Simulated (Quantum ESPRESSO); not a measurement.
# MgS: infrared lines

MgS (space group P6₃mc, No. 186), a = 3.984 Å and c = 6.356 Å. Zone-centre modes computed with LDA in Quantum ESPRESSO (a plane-wave cutoff of 612 eV and 6 × 6 × 4 k-points), at the computed lattice constants. Each line is drawn with a width of 10 cm⁻¹, chosen for the plot; the lines are those of transverse modes, and the longitudinal ones of polar modes lie higher.

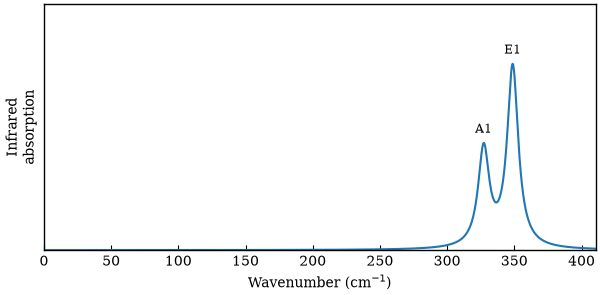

The primitive cell has four atoms, so there are 9 optical modes at the zone centre; they fall on six frequencies. The strongest infrared line is the E1 one at 348.8 cm⁻¹.

```
frequency (cm⁻¹)  modes  infrared (strongest = 100)
            84.4      2                           0
           264.4      1                           0
           327.2      1                          54
           335.0      1                           0
           344.6      2                           0
           348.8      2                         100
```

This is not the usual form of MgS, which has the space group Fm3̄m.

Wall times in the study that this comes from, which may hold more runs than are used here (LDA, MgS, 4 atoms, k-mesh 6×6×4, cutoff 45 Ry), on shared hosts:

| program | run | hardware | wall time |
| --- | --- | --- | --- |
| Quantum ESPRESSO's pw.x | SCF | 4 MPI ranks of Arm Neoverse V1 | 14 s |
| Quantum ESPRESSO's ph.x | phonons by linear response | 4 MPI ranks of Arm Neoverse V1 | 6.2 min |
| Quantum ESPRESSO's dynmat.x | zone-centre modes, IR and Raman | 1 thread of Arm Neoverse V1 | 0.45 s |

Each time is that of one step. Some steps read the files of earlier runs, which need not all be listed here.

[This study's Quantum ESPRESSO runs used version 7.5.]
